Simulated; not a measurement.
# ZrS2: a line through a two-coordinate scan

One line of a two-coordinate grid on ZrS2 (P-3m1, No. 164; 3 atoms in the cell): normal strain along z is varied, at engineering shear strain xy = −14.0 %.

Computed with an electronic-structure code (DFT PBEsol, scalar-relativistic, plane waves, PAW, unless a step's input says otherwise).

**1. The starting structure**

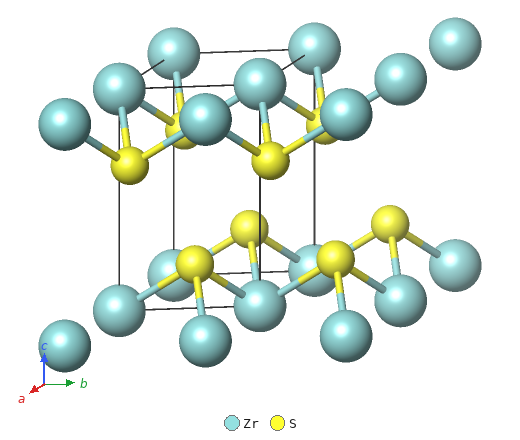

The starting structure, seen slightly off an axis (zirconium light teal, sulfur yellow). 2×2×1 cells are drawn. Atoms on the faces are drawn again on the opposite ones.

Structure file:

```cif
data_structure
_symmetry_space_group_name_H-M 'P 1'
_symmetry_Int_Tables_number 1
_cell_length_a 3.6282
_cell_length_b 3.6282
_cell_length_c 5.8861
_cell_angle_alpha 90.000
_cell_angle_beta 90.000
_cell_angle_gamma 120.000
_cell_volume 67.10
loop_
_atom_site_label
_atom_site_type_symbol
_atom_site_fract_x
_atom_site_fract_y
_atom_site_fract_z
_atom_site_occupancy
Zr1 Zr 0.00000 0.00000 0.00000 1
S1 S 0.33333 0.66667 0.24681 1
S2 S 0.66667 0.33333 0.75319 1
```

This cell was relaxed beforehand with the same method: volume 22.37 Å³/atom, gap on the mesh 0.81 eV.

**2. Plan of the line**

The energy is mapped over two homogeneous strains (x along [1 0 0], y along [1 2 0], z along [0 0 1] of the conventional cell).

- engineering shear strain xy: 7 values from −14.0 to 14.0 %
- normal strain along z: 7 values from −11.0 to 11.0 %

Nothing else is relaxed (fractional coordinates fixed). Energies count from the relaxed crystal. Points are written as (first, second).

**3. Point (−14.0 %, −11.0 %)**

The input, input.yaml:

```yaml
crystal:
  lattice:
    - [3.6282246054, -0.2539757224, 0.0]
    - [-2.0340617302, 3.2691225401, 0.0]
    - [0.0, 0.0, 5.2386489081]
  atoms:
    - { symbol: Zr, position: [0.0, 0.0, 0.0] }
    - { symbol: S, position: [0.3333333333, 0.6666666667, 0.2468067758] }
    - { symbol: S, position: [0.6666666667, 0.3333333333, 0.7531932242] }
basis:
  ecutwfc: 420
kpoints:
  mp_grid: { grid: [9, 9, 6] }
hamiltonian:
  xc: pbesol
  pseudopotentials: { kind: paw, paw: { folder: soft_1 } }
scf:
  occupations: { method: gaussian, width: 0.05 }
output:
  forces: true
  stress: true
  eigenvalues: true
```

On the command line:

```console
$ dft run input.yaml --threads 1 --pin off --max-ram 2048MiB --backend cpu --events-out ev --progress --plain --runs-dir out
```

Output, shortened:

```text
Warning: <dir> the record states the generating functional pbe (its physics header spells it `PBE`), which answers neither for hamiltonian.xc's functional nor for the pbesol family's — results may be inconsistent (PPs are generated against a specific XC)
[...]
Warning: RAYON_NUM_THREADS=1 ignored (pool sized by the plan → 1); use --threads N
[...]
Pseudopotentials: kind: paw
Pseudopotential: Zr, paw, valence charge 12, recommended cutoff 420 eV (normal), <dir>
Pseudopotential: S, paw, valence charge 6, recommended cutoff 420 eV (normal), <dir>
Functional definition: PBEsol
[...]
Crystal: 3 atoms, lattice volume = 59.430 Å³
Basis set: ecut = 420 eV, 1169 PW (Γ), exchange–correlation on 50×54×72 points (8 copies of the dense FFT grid, shifted against one another)
Bands: 16, of which v1, the nominal top of the filled ones, is band 12 counted from 1 (11 counted from 0)
Symmetry: 2 space group operations
Space group: P-1 (ITA 2), of the structure as read, at distance tolerance 3.9e-5 Å
k-points: 244 of 486
[...]
SCF iter   1: F=—  HF=-5903.890937 eV  |F-HF|=—  |Δ(HF+E_count)|=         —  Δρ=5.67e-2  dr2=5.58e0  ethr=3.10e-3  ⟨swp⟩=6.2  Hψ=24684  notcnv=0
[...]
SCF iter   8: F=-5902.512171 eV  HF=-5902.512172 eV  |F-HF|=1.92e-8  |Δ(HF+E_count)|=   1.24e-7  Δρ=6.62e-6  dr2=2.95e-8  ethr=4.17e-10  ⟨swp⟩=8.5  Hψ=21777  notcnv=0
[...]
SCF converged after 8 iterations
Free energy (F): -5902.512171 eV
[...]
E sigma→0 (E₀):  -5902.512171 eV
Fermi energy:    9.530137 eV
[...]
--- Forces (eV/Å), atoms counted from 1 ---
  atom   1  Zr     0.00000000     0.00000000     0.00000000
  atom   2  S     -1.09063416    -0.18837083     1.99858780
  atom   3  S      1.09063416     0.18837083    -1.99858780
[...]
--- Stress (GPa, compression-positive) ---
       13.768593      11.182675      -8.028503
       11.182674      12.924813      -1.516506
       -8.028505      -1.516506      17.355968
  P = ⅓ Tr σ = 14.6831 GPa (146.831 kbar)
--- Band table (eV; the first three rows and the last of 244) ---
  k-point 0: bands = ["-39.6370", "-17.8708", "-17.7000", "-17.6296", "-4.5338", "-2.1676", "3.7387", "4.9160", "5.6207", "8.3743", "9.1312", "9.3267", "9.8223", "10.7727", "11.7122", "14.0057"]
[...]
```

It took 25 s on 1 thread of Arm Neoverse N1, shared host; peak memory 0.45 GiB.

Energy on the map's scale: 221 meV/atom.

**4. Point (−14.0 %, −7.3 %)**

Changes to input.yaml since step 3:

```diff
@@ -4,3 +4,3 @@
     - [-2.0340617302, 3.2691225401, 0.0]
-    - [0.0, 0.0, 5.2386489081]
+    - [0.0, 0.0, 5.454669599]
   atoms:
@@ -22 +22,5 @@
   eigenvalues: true
+  write_density: true
+  write_potential: true
+  elf: true
+  volumetric_format: npy
```

On the command line:

```console
$ dft run input.yaml --threads 1 --pin off --max-ram 2048MiB --backend cpu --events-out ev --progress --plain --runs-dir out
```

Output, shortened:

```text
[...]
SCF converged after 8 iterations
Free energy (F): -5902.731514 eV
[...]
E sigma→0 (E₀):  -5902.731514 eV
Fermi energy:    8.856364 eV
[...]
--- Forces (eV/Å), atoms counted from 1 ---
  atom   1  Zr     0.00000000     0.00000000     0.00000000
  atom   2  S     -0.89391259    -0.16453752     1.39586897
  atom   3  S      0.89391259     0.16453752    -1.39586897
[...]
--- Stress (GPa, compression-positive) ---
        8.852147      10.296703      -6.503149
       10.296703       8.607726      -1.294483
       -6.503147      -1.294482      11.423227
  P = ⅓ Tr σ = 9.6277 GPa (96.277 kbar)
--- Band table (eV; the first three rows and the last of 244) ---
  k-point 0: bands = ["-40.3070", "-18.5080", "-18.3426", "-18.2699", "-4.9157", "-2.8465", "3.3344", "4.6017", "5.3243", "7.8133", "8.5579", "8.5834", "9.2678", "10.2182", "10.9310", "13.2332"]
[...]
```

Run time: 33 s. Hardware: 1 thread of Arm Neoverse N1, shared host; peak memory 0.45 GiB.

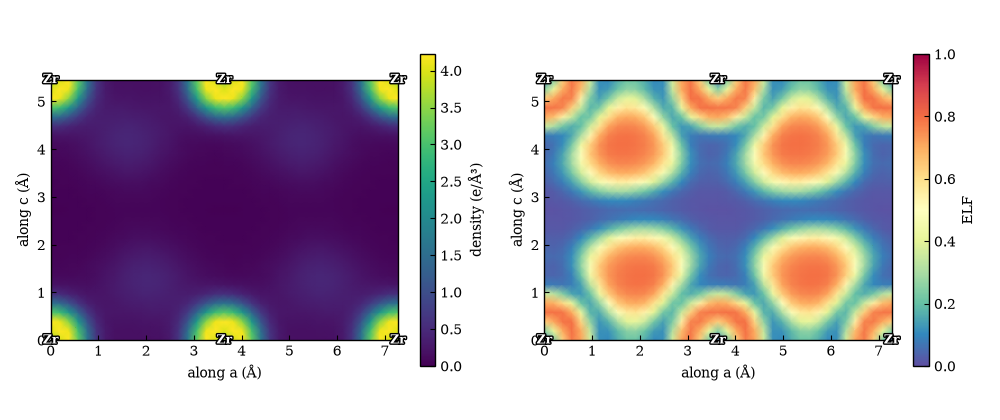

Density (left) and ELF (right) in a lattice plane of the grid's cell (edges 3.64 and 5.45 Å, at 0.000 of the third edge), which holds Zr. Only atoms in the plane are labelled. Both are smooth fields of the valence electrons: close to the nuclei they are not physical.

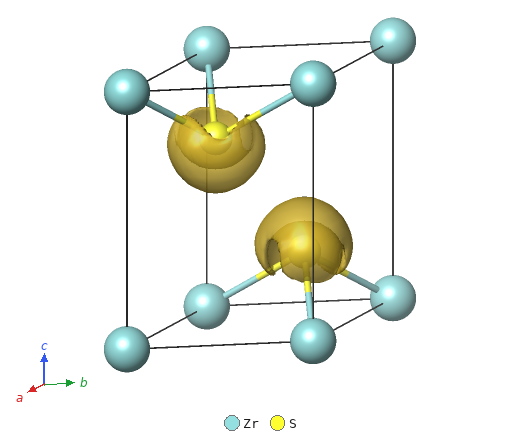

Surface of ELF = 0.84, drawn in one cell.

Maxima of ELF outside the ion cores: 0.90 beside S, off the lines to its neighbours, 0.8 Å from S.

Energy on the map's scale: 148 meV/atom.

**5. Point (−14.0 %, −3.7 %)**

Changes to input.yaml since step 4:

```diff
@@ -4,3 +4,3 @@
     - [-2.0340617302, 3.2691225401, 0.0]
-    - [0.0, 0.0, 5.454669599]
+    - [0.0, 0.0, 5.6701016777]
   atoms:
@@ -22,5 +22 @@
   eigenvalues: true
-  write_density: true
-  write_potential: true
-  elf: true
-  volumetric_format: npy
```

On the command line:

```console
$ dft run input.yaml --threads 1 --pin off --max-ram 2048MiB --backend cpu --events-out ev --progress --plain --runs-dir out
```

Output, shortened:

```text
[...]
SCF converged after 8 iterations
Free energy (F): -5902.864166 eV
[...]
E sigma→0 (E₀):  -5902.864166 eV
Fermi energy:    8.257791 eV
[...]
--- Forces (eV/Å), atoms counted from 1 ---
  atom   1  Zr     0.00000000     0.00000000     0.00000000
  atom   2  S     -0.71324164    -0.14261934     0.78568845
  atom   3  S      0.71324164     0.14261934    -0.78568845
[...]
--- Stress (GPa, compression-positive) ---
        4.851438       9.468203      -5.142522
        9.468203       5.102704      -1.100330
       -5.142520      -1.100330       6.053996
  P = ⅓ Tr σ = 5.3360 GPa (53.360 kbar)
--- Band table (eV; the first three rows and the last of 244) ---
  k-point 0: bands = ["-40.9307", "-19.0993", "-18.9413", "-18.8677", "-5.2705", "-3.4592", "2.9638", "4.3212", "5.0624", "7.3101", "7.8887", "8.0447", "8.7598", "9.7016", "10.2026", "12.4997"]
[...]
```

Run time: 27 s. Hardware: 1 thread of Arm Neoverse N1, shared host; peak memory 0.46 GiB.

That is 104 meV/atom from the zero.

**6. Grid point (−14.0 %, 0.0 %)**

Changes to input.yaml since step 5:

```diff
@@ -4,3 +4,3 @@
     - [-2.0340617302, 3.2691225401, 0.0]
-    - [0.0, 0.0, 5.6701016777]
+    - [0.0, 0.0, 5.8861223686]
   atoms:
```

On the command line:

```console
$ dft run input.yaml --threads 1 --pin off --max-ram 2048MiB --backend cpu --events-out ev --progress --plain --runs-dir out
```

Output, shortened:

```text
Warning: <dir> the record states the generating functional pbe (its physics header spells it `PBE`), which answers neither for hamiltonian.xc's functional nor for the pbesol family's — results may be inconsistent (PPs are generated against a specific XC)
[...]
Warning: RAYON_NUM_THREADS=1 ignored (pool sized by the plan → 1); use --threads N
[...]
Pseudopotentials: kind: paw
Pseudopotential: Zr, paw, valence charge 12, recommended cutoff 420 eV (normal), <dir>
Pseudopotential: S, paw, valence charge 6, recommended cutoff 420 eV (normal), <dir>
Functional definition: PBEsol
[...]
Crystal: 3 atoms, lattice volume = 66.775 Å³
Basis set: ecut = 420 eV, 1307 PW (Γ), exchange–correlation on 50×54×80 points (8 copies of the dense FFT grid, shifted against one another)
Bands: 16, of which v1, the nominal top of the filled ones, is band 12 counted from 1 (11 counted from 0)
Symmetry: 2 space group operations
Space group: P-1 (ITA 2), of the structure as read, at distance tolerance 4.1e-5 Å
k-points: 244 of 486
[...]
SCF iter   1: F=—  HF=-5904.384087 eV  |F-HF|=—  |Δ(HF+E_count)|=         —  Δρ=5.42e-2  dr2=6.94e0  ethr=3.10e-3  ⟨swp⟩=6.3  Hψ=24301  notcnv=0
[...]
SCF iter   8: F=-5902.918639 eV  HF=-5902.918639 eV  |F-HF|=5.41e-8  |Δ(HF+E_count)|=   1.55e-6  Δρ=8.10e-6  dr2=5.60e-8  ethr=4.17e-10  ⟨swp⟩=8.8  Hψ=22297  notcnv=0
[...]
SCF converged after 8 iterations
Free energy (F): -5902.918639 eV
[...]
E sigma→0 (E₀):  -5902.918639 eV
Entropy (-TS):   -0.000000 eV (-0.000 meV/atom)
Fermi energy:    7.724139 eV
[...]
--- Forces (eV/Å), atoms counted from 1 ---
  atom   1  Zr     0.00000000     0.00000000     0.00000000
  atom   2  S     -0.54816996    -0.12250385     0.17881508
  atom   3  S      0.54816996     0.12250385    -0.17881508
[...]
--- Stress (GPa, compression-positive) ---
        1.602032       8.699454      -3.925004
        8.699454       2.262876      -0.929538
       -3.925003      -0.929538       1.142066
  P = ⅓ Tr σ = 1.6690 GPa (16.690 kbar)
--- Band table (eV; the first three rows and the last of 244) ---
  k-point 0: bands = ["-41.5163", "-19.6527", "-19.5042", "-19.4307", "-5.6024", "-4.0162", "2.6189", "4.0690", "4.8293", "6.8552", "7.2361", "7.5819", "8.2874", "9.2050", "9.5349", "11.8004"]
[...]
```

Run time: 26 s. Hardware: 1 thread of Arm Neoverse N1, shared host; peak memory 0.47 GiB.

On the map this point reads 86 meV/atom.

**7. Point (−14.0 %, 3.7 %)**

Changes to input.yaml since step 6:

```diff
@@ -4,3 +4,3 @@
     - [-2.0340617302, 3.2691225401, 0.0]
-    - [0.0, 0.0, 5.8861223686]
+    - [0.0, 0.0, 6.1021430595]
   atoms:
```

On the command line:

```console
$ dft run input.yaml --threads 1 --pin off --max-ram 2048MiB --backend cpu --events-out ev --progress --plain --runs-dir out
```

Output, shortened:

```text
Warning: <dir> the record states the generating functional pbe (its physics header spells it `PBE`), which answers neither for hamiltonian.xc's functional nor for the pbesol family's — results may be inconsistent (PPs are generated against a specific XC)
[...]
Warning: RAYON_NUM_THREADS=1 ignored (pool sized by the plan → 1); use --threads N
[...]
Pseudopotentials: kind: paw
Pseudopotential: Zr, paw, valence charge 12, recommended cutoff 420 eV (normal), <dir>
Pseudopotential: S, paw, valence charge 6, recommended cutoff 420 eV (normal), <dir>
Functional definition: PBEsol
[...]
Crystal: 3 atoms, lattice volume = 69.226 Å³
Basis set: ecut = 420 eV, 1349 PW (Γ), exchange–correlation on 50×54×90 points (8 copies of the dense FFT grid, shifted against one another)
Bands: 16, of which v1, the nominal top of the filled ones, is band 12 counted from 1 (11 counted from 0)
Symmetry: 2 space group operations
Space group: P-1 (ITA 2), of the structure as read, at distance tolerance 4.1e-5 Å
k-points: 244 of 486
[...]
SCF iter   1: F=—  HF=-5904.419253 eV  |F-HF|=—  |Δ(HF+E_count)|=         —  Δρ=5.43e-2  dr2=7.66e0  ethr=3.10e-3  ⟨swp⟩=6.4  Hψ=24288  notcnv=0
[...]
SCF iter   9: F=-5902.901200 eV  HF=-5902.901200 eV  |F-HF|=1.12e-8  |Δ(HF+E_count)|=   5.34e-7  Δρ=4.36e-6  dr2=1.99e-8  ethr=4.17e-10  ⟨swp⟩=7.8  Hψ=20198  notcnv=0
[...]
SCF converged after 9 iterations
Free energy (F): -5902.901200 eV
[...]
E sigma→0 (E₀):  -5902.901191 eV
Entropy (-TS):   -0.000018 eV (-0.006 meV/atom)
Fermi energy:    7.237270 eV
[...]
--- Forces (eV/Å), atoms counted from 1 ---
  atom   1  Zr     0.00000000     0.00000000     0.00000000
  atom   2  S     -0.39946433    -0.10407728    -0.41175721
  atom   3  S      0.39946433     0.10407728     0.41175721
[...]
--- Stress (GPa, compression-positive) ---
       -1.001051       7.991735      -2.844583
        7.991735      -0.006705      -0.778986
       -2.844583      -0.778986      -3.356486
  P = ⅓ Tr σ = -1.4547 GPa (-14.547 kbar)
--- Band table (eV; the first three rows and the last of 244) ---
  k-point 0: bands = ["-42.0659", "-20.1709", "-20.0335", "-19.9607", "-5.9122", "-4.5224", "2.2958", "3.8421", "4.6216", "6.4440", "6.6254", "7.1644", "7.8449", "8.7000", "8.9554", "11.1364"]
[...]
```

Run time: 30 s. Hardware: 1 thread of Arm Neoverse N1, shared host; peak memory 0.48 GiB.

On the map this point reads 92 meV/atom.

**8. Grid point (−14.0 %, 7.3 %)**

Changes to input.yaml since step 7:

```diff
@@ -4,3 +4,3 @@
     - [-2.0340617302, 3.2691225401, 0.0]
-    - [0.0, 0.0, 6.1021430595]
+    - [0.0, 0.0, 6.3175751382]
   atoms:
```

On the command line:

```console
$ dft run input.yaml --threads 1 --pin off --max-ram 2048MiB --backend cpu --events-out ev --progress --plain --runs-dir out
```

Output, shortened:

```text
[...]
SCF converged after 8 iterations
Free energy (F): -5902.818284 eV
[...]
E sigma→0 (E₀):  -5902.818141 eV
Entropy (-TS):   -0.000286 eV (-0.095 meV/atom)
Fermi energy:    6.794613 eV
[...]
--- Forces (eV/Å), atoms counted from 1 ---
  atom   1  Zr     0.00000000     0.00000000     0.00000000
  atom   2  S     -0.27021397    -0.08645221    -0.97087663
  atom   3  S      0.27021397     0.08645221     0.97087663
[...]
--- Stress (GPa, compression-positive) ---
       -3.066814       7.313070      -1.914546
        7.313070      -1.849189      -0.641410
       -1.914545      -0.641410      -7.443796
  P = ⅓ Tr σ = -4.1199 GPa (-41.199 kbar)
--- Band table (eV; the first three rows and the last of 244) ---
  k-point 0: bands = ["-42.5788", "-20.6539", "-20.5286", "-20.4567", "-6.2022", "-4.9833", "1.9914", "3.6381", "4.4358", "6.0453", "6.0807", "6.7859", "7.4276", "8.1702", "8.4810", "10.5087"]
[...]
```

Wall time 30 s (1 thread of Arm Neoverse N1, shared host); peak memory 0.48 GiB.

That is 119 meV/atom from the zero.

**9. The run at (−14.0 %, 11.0 %)**

Changes to input.yaml since step 8:

```diff
@@ -4,3 +4,3 @@
     - [-2.0340617302, 3.2691225401, 0.0]
-    - [0.0, 0.0, 6.3175751382]
+    - [0.0, 0.0, 6.5335958291]
   atoms:
```

On the command line:

```console
$ dft run input.yaml --threads 1 --pin off --max-ram 2048MiB --backend cpu --events-out ev --progress --plain --runs-dir out
```

Output, shortened:

```text
Warning: <dir> the record states the generating functional pbe (its physics header spells it `PBE`), which answers neither for hamiltonian.xc's functional nor for the pbesol family's — results may be inconsistent (PPs are generated against a specific XC)
[...]
Warning: RAYON_NUM_THREADS=1 ignored (pool sized by the plan → 1); use --threads N
[...]
Pseudopotentials: kind: paw
Pseudopotential: Zr, paw, valence charge 12, recommended cutoff 420 eV (normal), <dir>
Pseudopotential: S, paw, valence charge 6, recommended cutoff 420 eV (normal), <dir>
Functional definition: PBEsol
[...]
Crystal: 3 atoms, lattice volume = 74.120 Å³
Basis set: ecut = 420 eV, 1445 PW (Γ), exchange–correlation on 50×54×90 points (8 copies of the dense FFT grid, shifted against one another)
Bands: 16, of which v1, the nominal top of the filled ones, is band 12 counted from 1 (11 counted from 0)
Symmetry: 2 space group operations
Space group: P-1 (ITA 2), of the structure as read, at distance tolerance 4.2e-5 Å
k-points: 244 of 486
[...]
SCF iter   1: F=—  HF=-5904.348652 eV  |F-HF|=—  |Δ(HF+E_count)|=         —  Δρ=5.57e-2  dr2=9.64e0  ethr=3.10e-3  ⟨swp⟩=6.6  Hψ=24156  notcnv=0
[...]
SCF iter  10: F=-5902.675814 eV  HF=-5902.675814 eV  |F-HF|=1.04e-10  |Δ(HF+E_count)|=   1.96e-8  Δρ=1.56e-6  dr2=4.32e-9  ethr=3.08e-10  ⟨swp⟩=3.0  Hψ=15111  notcnv=0
[...]
SCF converged after 10 iterations
Free energy (F): -5902.675814 eV
[...]
E sigma→0 (E₀):  -5902.675610 eV
Entropy (-TS):   -0.000408 eV (-0.136 meV/atom)
Fermi energy:    6.393370 eV
[...]
--- Forces (eV/Å), atoms counted from 1 ---
  atom   1  Zr     0.00000000     0.00000000     0.00000000
  atom   2  S     -0.16297606    -0.06901966    -1.48856917
  atom   3  S      0.16297606     0.06901966     1.48856917
[...]
--- Stress (GPa, compression-positive) ---
       -4.707225       6.621527      -1.150806
        6.621527      -3.424136      -0.509652
       -1.150806      -0.509652     -11.122746
  P = ⅓ Tr σ = -6.4180 GPa (-64.180 kbar)
--- Band table (eV; the first three rows and the last of 244) ---
  k-point 0: bands = ["-43.0572", "-21.1053", "-20.9915", "-20.9201", "-6.4771", "-5.4085", "1.7010", "3.4527", "4.2669", "5.5134", "5.7332", "6.4365", "7.0273", "7.6495", "8.0714", "9.9136"]
[...]
```

Run time: 39 s. Hardware: 1 thread of Arm Neoverse N1, shared host; peak memory 0.49 GiB.

That is 167 meV/atom from the zero.

**10. What came out**

```
normal strain along z (%)  step  energy (meV/atom)  slope (meV/atom per %)  pressure (GPa)  band gap on the k-mesh (eV)  largest force on an atom (eV/Å)
                    −11.0     3                221                   −24.1            14.7                         0.41                             2.29
                     −7.3     4                148                   −15.9             9.6                         0.55                             1.67
                     −3.7     5                104                    −8.4             5.3                         0.43                             1.07
                      0.0     6                 86                    −1.6             1.7                         0.29                             0.59
                      3.7     7                 92                     4.7            −1.5                         0.15                             0.58
                      7.3     8                119                    10.3            −4.1                         0.02                             1.01
                     11.0     9                167                    15.5            −6.4                         0.00                             1.50
```

Energies count from the relaxed crystal. Slopes come from the forces (and the stress, where the cell changes), not from differences of energies.

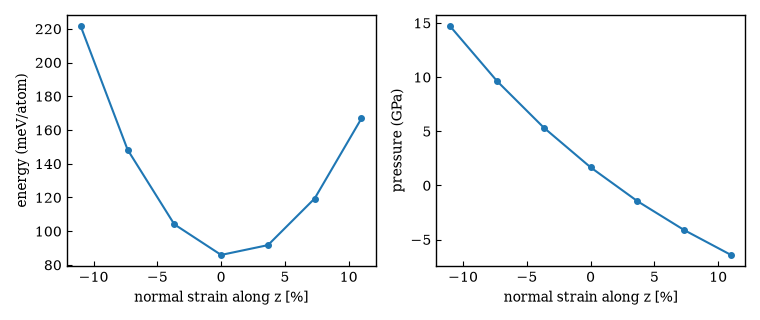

Energy and pressure along the line.

In words: The lowest point of the line is at 0.0 %, 86 meV/atom from the zero. Energies and slopes round the minimum, fitted together, put the minimum at 0.90 %, with a curvature of about 1.7 meV/atom per %². Divided by the reference volume, that is a stiffness of about 120 GPa for this pattern of strain, with the ions clamped. The highest point computed, at −11.0 %, lies 135 meV/atom above the lowest. The gap on the mesh reads zero on part of the line; semilocal functionals close small gaps early. This is one cut through a surface in two coordinates; the map's lowest point lies off it. The gap on the mesh closes on part of the grid.
